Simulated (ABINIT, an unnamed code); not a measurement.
# KI (Cmcm): G0W0 with ABINIT, start to end

Wanted: ground state, empty states, screening and self-energy for KI (Cmcm).

Program: ABINIT 10.8.3. Level of theory: LDA and many-body steps on it, plane waves. Results are calculated unless marked as measured.

## Step 1: Set-up

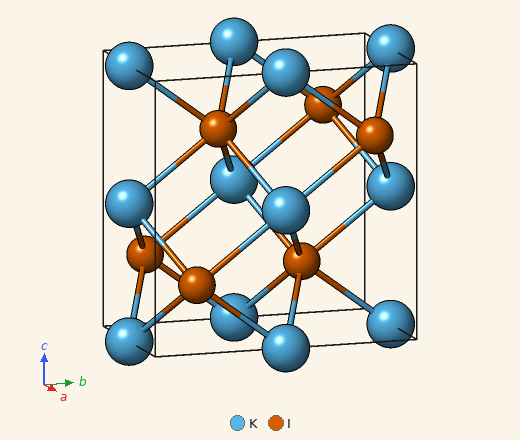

Start, viewed slightly off an axis; potassium blue, iodine orange. This picture shows the conventional cell, with its axes. Some periodic images of atoms are drawn too.

Coordinates:

```cif
data_structure
_symmetry_space_group_name_H-M 'P 1'
_symmetry_Int_Tables_number 1
_cell_length_a 4.9417
_cell_length_b 4.9417
_cell_length_c 8.6766
_cell_angle_alpha 90.000
_cell_angle_beta 90.000
_cell_angle_gamma 118.877
_cell_volume 185.54
loop_
_atom_site_label
_atom_site_type_symbol
_atom_site_fract_x
_atom_site_fract_y
_atom_site_fract_z
_atom_site_occupancy
K1 K 0.50000 0.50000 0.50000 1
K2 K 0.50000 0.50000 0.00000 1
I3 I 0.84023 0.15977 0.25000 1
I4 I 0.15977 0.84023 0.75000 1
```

The cell and positions are those that the Materials Project relaxed with its own functionals (PBE, PBE+U or r2SCAN), kept fixed. This is not the form that KI usually takes at ambient conditions. Spin-orbit coupling is left out unless a step names it.

## Step 2: Ground state

This step: ABINIT 10.8.3; DFT, LDA, plane waves, norm-conserving pseudopotentials.

The ground-state density comes first.

run.abi

```
acell 3*1.0 Angstrom
rprim 
  2.512660000000 -4.255227000000 0.000000000000
  2.512660000000 4.255227000000 0.000000000000
  0.000000000000 0.000000000000 8.676589000000
ntypat 2
znucl 19 53
natom 4
typat 1 1 2 2
xred 
  0.500000000000 0.500000000000 0.500000000000
  0.500000000000 0.500000000000 0.000000000000
  0.840230000000 0.159770000000 0.250000000000
  0.159770000000 0.840230000000 0.750000000000
pp_dirpath "pseudos"
pseudos "K.upf, I.upf"
ecut 32
ngkpt 6 6 4
nshiftk 1
shiftk 0 0 0
kptopt 1
chksymbreak 0
nband 22
occopt 1
tolvrs 1e-10
nstep 60
prtwf 0
optforces 0
optstress 0
indata_prefix "in"
outdata_prefix "out"
tmpdata_prefix "tmp"
```

Command:

```bash
OMP_NUM_THREADS=1 mpirun -n 4 abinit run.abi > log
```

Numbers of over 12 decimals in the logs are rounded to 6 here.

Output:

```text
.Version 10.8.3 of ABINIT. v10.8.2 released Aug 2026.

 Symmetries : space group Cm c m (# 63); Bravais oC (1-face-center ortho.)
================================================================================
 Values of the parameters that define the memory need of the present run
     intxc =       0    ionmov =       0      iscf =       7    lmnmax =       6
     lnmax =       6     mgfft =      90  mpssoang =       3    mqgrid =    4176
     natom =       4  nloc_mem =       1    nspden =       1   nspinor =       1
    nsppol =       1      nsym =       8    n1xccc =    2501    ntypat =       2
    occopt =       1   xclevel =       1
-    mband =          22        mffmem =           1         mkmem =          10
       mpw =       10862          nfft =      207360          nkpt =          39
================================================================================
  Rough estimation (10% accuracy) of disk space for files :
================================================================================

--------------------------------------------------------------------------------
------------- Echo of variables that govern the present computation ------------
--------------------------------------------------------------------------------
 -outvars: echo values of preprocessed input variables --------
            acell      1.8897261259E+00  1.8897261259E+00  1.8897261259E+00 Bohr

      chksymbreak           0
             ecut      3.20000000E+01 Hartree
-          fftalg         312

              ixc       -1012
              kpt      0.00000000E+00  0.00000000E+00  0.00000000E+00
                       1.66666667E-01  0.00000000E+00  0.00000000E+00
                       3.33333333E-01  0.00000000E+00  0.00000000E+00
                       5.00000000E-01  0.00000000E+00  0.00000000E+00
                       1.66666667E-01  1.66666667E-01  0.00000000E+00
                       3.33333333E-01  1.66666667E-01  0.00000000E+00
                       5.00000000E-01  1.66666667E-01  0.00000000E+00
                      -3.33333333E-01  1.66666667E-01  0.00000000E+00
                      -1.66666667E-01  1.66666667E-01  0.00000000E+00
   [... 28 further rows ...]
                      -3.33333333E-01  3.33333333E-01  5.00000000E-01
                       5.00000000E-01  5.00000000E-01  5.00000000E-01
         kptrlatt        6    0    0      0    6    0      0    0    4
          kptrlen      5.60307785E+01
P           mkmem          10
            natom           4
            nband          22
            ngfft          48      48      90
             nkpt          39
            nstep          60
             nsym           8
           ntypat           2
              occ      2.000000  2.000000  2.000000  2.000000  2.000000  2.000000
                       2.000000  2.000000  2.000000  2.000000  2.000000  2.000000
                       2.000000  2.000000  2.000000  2.000000  0.000000  0.000000
                       0.000000  0.000000  0.000000  0.000000
        optforces           0
        optstress           0
            prtwf           0
            rprim      2.5126600000E+00 -4.2552270000E+00  0.0000000000E+00
[...]
spgroup          63

           tolvrs      1.00000000E-10

             xred      5.0000000000E-01  5.0000000000E-01  5.0000000000E-01
[...]
znucl       19.00000   53.00000

================================================================================

 chkinp: Checking input parameters for consistency.

================================================================================
== DATASET  1 ==================================================================
-   mpi_nproc: 4, omp_nthreads: 1 (-1 if OMP is not activated)

--- !DatasetInfo
iteration_state: {dtset: 1, }
dimensions: {natom: 4, nkpt: 39, mband: 22, nsppol: 1, nspinor: 1, nspden: 1, mpw: 10862, }
cutoff_energies: {ecut:  32.0, pawecutdg:  -1.0, }
electrons: {nelect:   3.20000000E+01, charge:   0.00000000E+00, occopt:   1.00000000E+00, tsmear:   1.00000000E-02, }

 Real(R)+Recip(G) space primitive vectors, cartesian coordinates (Bohr,Bohr^-1):
 R(1)=  4.7482392 -8.0412136  0.0000000  G(1)=  0.1053022 -0.0621797  0.0000000
 R(2)=  4.7482392  8.0412136  0.0000000  G(2)=  0.1053022  0.0621797  0.0000000
 R(3)=  0.0000000  0.0000000 16.3963769  G(3)=  0.0000000  0.0000000  0.0609891
 Unit cell volume ucvol=  1.2520800E+03 bohr^3
 Angles (23,13,12)=  9.00000000E+01  9.00000000E+01  1.18877328E+02 degrees

 getcut: wavevector=  0.0000  0.0000  0.0000  ngfft=  48  48  90
         ecut(hartree)=     32.000   => boxcut(ratio)=   2.01887

--- Pseudopotential description ------------------------------------------------
- K Generated using ONCVPSP code by D. R. Hamann
- 19.00000   9.00000  180309                  znucl, zion, pspdat
12 -1012 2 -1 2170                            pspcod,pspxc,lmax,lloc,mmax
     nproj     2     2     2
  pspatm : epsatm=    8.21740868
         --- l  ekb(1:nproj) -->
[...]
pspatm: atomic psp has been read  and splines computed

- I Generated using ONCVPSP code by D. R. Hamann
- 53.00000   7.00000  180309                  znucl, zion, pspdat
12 -1012 2 -1 1182                            pspcod,pspxc,lmax,lloc,mmax
     nproj     2     2     2
  pspatm : epsatm=   17.18700033
         --- l  ekb(1:nproj) -->
[...]
pspatm: atomic psp has been read  and splines computed

   1.62588218E+03                                ecore*ucvol(ha*bohr**3)
--------------------------------------------------------------------------------

_setup2: Arith. and geom. avg. npw (full set) are   10826.757   10826.745

================================================================================

--- !BeginCycle
iteration_state: {dtset: 1, }
solver: {iscf: 7, nstep: 60, nline: 4, wfoptalg: 0, }
tolerances: {tolvrs: 1.00E-10, }

     iter   Etot(hartree)      deltaE(h)  residm     vres2
 ETOT  1  -86.038185833928    -8.604E+01 5.062E-02 8.967E+01
 ETOT  2  -86.081097789943    -4.291E-02 2.921E-03 2.777E+00
 ETOT  3  -86.081316939375    -2.191E-04 2.367E-03 3.158E-01
 ETOT  4  -86.081327376967    -1.044E-05 1.357E-03 5.350E-02
 ETOT  5  -86.081329678393    -2.301E-06 8.152E-04 3.299E-03
 ETOT  6  -86.081329827994    -1.496E-07 4.132E-04 1.625E-04
 ETOT  7  -86.081329835972    -7.978E-09 2.830E-04 2.481E-06
 ETOT  8  -86.081329836370    -3.975E-10 2.464E-04 8.162E-08
 ETOT  9  -86.081329836376    -6.239E-12 1.484E-04 8.026E-09
 ETOT 10  -86.081329836379    -3.666E-12 1.222E-04 4.414E-10
 ETOT 11  -86.081329836377     2.615E-12 9.298E-05 6.737E-11

 At SCF step   11       vres2   =  6.74E-11 < tolvrs=  1.00E-10 =>converged.

--- !ResultsGS
iteration_state: {dtset: 1, }
comment   : Summary of ground state results
lattice_vectors:
- [  4.7482392,  -8.0412136,   0.0000000, ]
- [  4.7482392,   8.0412136,   0.0000000, ]
- [  0.0000000,   0.0000000,  16.3963769, ]
lattice_lengths: [   9.33846,    9.33846,   16.39638, ]
lattice_angles: [ 90.000,  90.000, 118.877, ] # degrees, (23, 13, 12)
lattice_volume:   1.2520800E+03
convergence: {deltae:  2.615E-12, res2:  6.737E-11, residm:  9.298E-05, diffor:  0.000E+00, }
etotal    :  -8.60813298E+01
entropy   :   0.00000000E+00
fermie    :  -8.63614128E-03
cartesian_stress_tensor: null
pressure_GPa: null
xred      :
- [  5.0000E-01,   5.0000E-01,   5.0000E-01,  K]
- [  5.0000E-01,   5.0000E-01,   0.0000E+00,  K]
- [  8.4023E-01,   1.5977E-01,   2.5000E-01,  I]
- [  1.5977E-01,   8.4023E-01,   7.5000E-01,  I]
cartesian_forces: null
force_length_stats: {min: null, max: null, mean: null, }

 Integrated electronic density in atomic spheres:
 ------------------------------------------------
 Atom  Sphere_radius  Integrated_density
[...]
4        2.00000          2.89484478
================================================================================

 ----iterations are completed or convergence reached----

 Mean square residual over all n,k,spin=   64.250E-08; max=  92.977E-06
 reduced coordinates (array xred) for    4 atoms
       0.500000000000      0.500000000000      0.500000000000
       0.500000000000      0.500000000000      0.000000000000
       0.840230000000      0.159770000000      0.250000000000
       0.159770000000      0.840230000000      0.750000000000
 rms dE/dt=  0.0000E+00; max dE/dt=  0.0000E+00; dE/dt below (all hartree)
    1       0.000000000000      0.000000000000      0.000000000000
    2       0.000000000000      0.000000000000      0.000000000000
    3       0.000000000000      0.000000000000      0.000000000000
    4       0.000000000000      0.000000000000      0.000000000000

 cartesian coordinates (angstrom) at end:
    1      2.512660    -0.000000     4.338294
    2      2.512660    -0.000000     0.000000
    3      2.512660    -2.895512     2.169147
    4      2.512660     2.895512     6.507442
 length scales=  1.889726125908  1.889726125908  1.889726125908 bohr
              =  1.000000000000  1.000000000000  1.000000000000 angstroms
 prteigrs : about to open file out_EIG
 Fermi (or HOMO) energy (hartree) =  -0.00864   Average Vxc (hartree)=  -0.27469
 Eigenvalues (hartree) for nkpt=  39  k points:
 kpt#   1, nband= 22, wtk=  0.00694, kpt=  0.0000  0.0000  0.0000 (reduced coord)
  -1.05345   -1.05329   -0.45947   -0.45359   -0.45352   -0.45318   -0.45307   -0.45273
  -0.39980   -0.39164   -0.05973   -0.02049   -0.01822   -0.01622   -0.01102   -0.00864
   0.11582    0.18162    0.19234    0.22678    0.23267    0.23756
 prteigrs : prtvol=0 or 1, do not print more k-points.

--- !EnergyTerms
iteration_state     : {dtset: 1, }
comment             : Components of total free energy in Hartree
kinetic             :  2.67975502328917E+01
hartree             :  1.97521095525120E+01
xc                  : -2.03822565092006E+01
Ewald energy        : -5.37655179196860E+01
psp_core            :  1.29854494970790E+00
local_psp           : -7.24035455671344E+01
non_local_psp       :  1.26217854245325E+01
total_energy        : -8.60813298363769E+01
total_energy_eV     : -2.34239231474534E+03
band_energy         : -1.16297274636242E+01

== END DATASET(S) ==============================================================
================================================================================

 -outvars: echo values of variables after computation  --------
           etotal     -8.6081329836E+01
            nband          22
             nkpt          39
          spgroup          63
 [... the other variables as echoed above ...]

 Calculation completed.
```

Run time: 90 s. Hardware: 4 MPI ranks of Arm Neoverse V1, shared host; peak memory 0.56 GiB.

Numbers from this step:

```
total energy               : -2342.3923 eV
gap                        : 3.387 eV
k of the valence top       : 0, 0, 0
k of the conduction bottom : 0, 0, 0
least direct gap           : 3.387 eV
```

The gap is direct, at Γ.

## Step 3: Empty states on the mesh, 3×3×1 mesh, 347 bands

The sums over transitions need many empty states on a uniform mesh; this step solves for them.

Changes to run.abi since step 2:

```diff
@@ -17,3 +17,3 @@
 ecut 32
-ngkpt 6 6 4
+ngkpt 3 3 1
 nshiftk 1
@@ -22,9 +22,10 @@
 chksymbreak 0
-nband 22
-occopt 1
-tolvrs 1e-10
+iscf -2
+irdden 1
+istwfk *1
+nband 347
+nbdbuf 30
+tolwfr 1e-09
 nstep 60
-prtwf 0
-optforces 0
-optstress 0
+prtvol 0
 indata_prefix "in"
```

Output:

```text
.Version 10.8.3 of ABINIT. v10.8.2 released Aug 2026.

 Symmetries : space group Cm c m (# 63); Bravais oC (1-face-center ortho.)
[... echo of the input left out ...]
== DATASET  1 ==================================================================
-   mpi_nproc: 4, omp_nthreads: 1 (-1 if OMP is not activated)

--- !DatasetInfo
iteration_state: {dtset: 1, }
dimensions: {natom: 4, nkpt: 4, mband: 347, nsppol: 1, nspinor: 1, nspden: 1, mpw: 10852, }
cutoff_energies: {ecut:  32.0, pawecutdg:  -1.0, }
electrons: {nelect:   3.20000000E+01, charge:   0.00000000E+00, occopt:   1.00000000E+00, tsmear:   1.00000000E-02, }

 Real(R)+Recip(G) space primitive vectors, cartesian coordinates (Bohr,Bohr^-1):
 R(1)=  4.7482392 -8.0412136  0.0000000  G(1)=  0.1053022 -0.0621797  0.0000000
 R(2)=  4.7482392  8.0412136  0.0000000  G(2)=  0.1053022  0.0621797  0.0000000
 R(3)=  0.0000000  0.0000000 16.3963769  G(3)=  0.0000000  0.0000000  0.0609891
 Unit cell volume ucvol=  1.2520800E+03 bohr^3
 Angles (23,13,12)=  9.00000000E+01  9.00000000E+01  1.18877328E+02 degrees

 getcut: wavevector=  0.0000  0.0000  0.0000  ngfft=  48  48  90
         ecut(hartree)=     32.000   => boxcut(ratio)=   2.01887

--- Pseudopotential description ------------------------------------------------
- K Generated using ONCVPSP code by D. R. Hamann
- 19.00000   9.00000  180309                  znucl, zion, pspdat
12 -1012 2 -1 2170                            pspcod,pspxc,lmax,lloc,mmax
     nproj     2     2     2
  pspatm : epsatm=    8.21740868
         --- l  ekb(1:nproj) -->
             0   10.940065    0.829722
             1    4.437415    0.568178
             2   -3.386874   -1.066382
 pspatm: atomic psp has been read  and splines computed

- I Generated using ONCVPSP code by D. R. Hamann
- 53.00000   7.00000  180309                  znucl, zion, pspdat
12 -1012 2 -1 1182                            pspcod,pspxc,lmax,lloc,mmax
     nproj     2     2     2
  pspatm : epsatm=   17.18700033
         --- l  ekb(1:nproj) -->
[...]
pspatm: atomic psp has been read  and splines computed

--------------------------------------------------------------------------------

================================================================================
 prteigrs : about to open file out_EIG
 Non-SCF case, kpt    1 (  0.00000  0.00000  0.00000), residuals and eigenvalues=
  2.37E-10  2.56E-10  1.18E-10  5.12E-10  5.40E-10  5.96E-10  5.89E-10  5.62E-10
  2.12E-10  2.68E-10  1.77E-10  2.66E-10  2.95E-10  2.09E-10  2.70E-10  2.48E-10
  2.00E-10  2.53E-10  2.50E-10  4.27E-10  2.94E-10  2.68E-10  2.75E-10  2.61E-10
[...]
-1.0535E+00 -1.0533E+00 -4.5947E-01 -4.5359E-01 -4.5352E-01 -4.5318E-01
 -4.5307E-01 -4.5273E-01 -3.9980E-01 -3.9164E-01 -5.9727E-02 -2.0488E-02
 -1.8221E-02 -1.6224E-02 -1.1024E-02 -8.6362E-03  1.1582E-01  1.8162E-01
[...]
2.8350E+00  2.8380E+00  2.8403E+00  2.8494E+00  2.8538E+00  2.8852E+00
  2.8912E+00  2.8913E+00  2.9051E+00  2.9081E+00  2.9236E+00  2.9251E+00
  2.9423E+00  2.9465E+00  2.9502E+00  2.9561E+00  2.9735E+00
 prteigrs : prtvol=0 or 1, do not print more k-points.

--- !ResultsGS
iteration_state: {dtset: 1, }
comment   : Summary of ground state results
lattice_vectors:
- [  4.7482392,  -8.0412136,   0.0000000, ]
- [  4.7482392,   8.0412136,   0.0000000, ]
- [  0.0000000,   0.0000000,  16.3963769, ]
lattice_lengths: [   9.33846,    9.33846,   16.39638, ]
lattice_angles: [ 90.000,  90.000, 118.877, ] # degrees, (23, 13, 12)
lattice_volume:   1.2520800E+03
convergence: {deltae:  0.000E+00, res2:  0.000E+00, residm:  9.956E-10, diffor:  0.000E+00, }
etotal    :  -8.60813298E+01
entropy   :   0.00000000E+00
fermie    :  -8.63614128E-03
cartesian_stress_tensor: null
pressure_GPa: null
xred      :
- [  5.0000E-01,   5.0000E-01,   5.0000E-01,  K]
- [  5.0000E-01,   5.0000E-01,   0.0000E+00,  K]
- [  8.4023E-01,   1.5977E-01,   2.5000E-01,  I]
- [  1.5977E-01,   8.4023E-01,   7.5000E-01,  I]
cartesian_forces: null
force_length_stats: {min: null, max: null, mean: null, }

 Integrated electronic density in atomic spheres:
 ------------------------------------------------
 Atom  Sphere_radius  Integrated_density
[...]
================================================================================

 ----iterations are completed or convergence reached----

 Mean square residual over all n,k,spin=   36.979E-11; max=  99.562E-11
 reduced coordinates (array xred) for    4 atoms
[...]
0.159770000000      0.840230000000      0.750000000000

 cartesian coordinates (angstrom) at end:
    1      2.512660    -0.000000     4.338294
    2      2.512660    -0.000000     0.000000
    3      2.512660    -2.895512     2.169147
    4      2.512660     2.895512     6.507442
 length scales=  1.889726125908  1.889726125908  1.889726125908 bohr
              =  1.000000000000  1.000000000000  1.000000000000 angstroms
 prteigrs : about to open file out_EIG
 Eigenvalues (hartree) for nkpt=   4  k points:
 kpt#   1, nband=347, wtk=  0.11111, kpt=  0.0000  0.0000  0.0000 (reduced coord)
[...]
2.80825    2.83060    2.83496    2.83798    2.84030    2.84941    2.85375    2.88516
   2.89121    2.89133    2.90509    2.90813    2.92355    2.92511    2.94231    2.94653
   2.95025    2.95606    2.97348
 prteigrs : prtvol=0 or 1, do not print more k-points.

== END DATASET(S) ==============================================================
================================================================================

 -outvars: echo values of variables after computation  --------
            nband         347
             nkpt           4
          spgroup          63
 [... the other variables as echoed above ...]

 Calculation completed.
```

Run time: 4.1 min. Hardware: 4 MPI ranks; peak memory 0.66 GiB; 16 min of CPU time.

Numbers from this step:

```yaml
gap: 3.387 eV
k_of_the_valence_top: 0, 0, 0
k_of_the_conduction_bottom: 0, 0, 0
least_direct_gap: 3.387 eV
k_points_computed: 4
lowest_point_of_the_top_converged_band_above_the_valence_top: 75.0553 eV
```

On this mesh the gap is 3.387 eV.

(Continued in part 2 of 2.)

[Paths, hosts, dates, memory and timing lines, banners, echoed tables and standing remarks are left out of the program output.]

[Logs are printed without paths, hosts, clocks, repeated set-up lines and the standing remarks that a program may print on its own settings, such as how far it seeks lower states.]

[Runs of the session that timed out or met a known fault of the program may be left out.]

[Hosts, paths, dates, database ids (printed as entryN), source tags and the programs' standing remarks are cut or masked in the printed files.]

[G0W0 gaps are taken among the corrected bands and points alone; a level outside them can change the order at an edge.]

[Where the unnamed code stands beside ABINIT at settings called matched, ABINIT's density can come from a denser mesh and the files from another edition; pairs whose starting gaps differed by over 0.03 eV were left out, so agreement reads better than it is.]
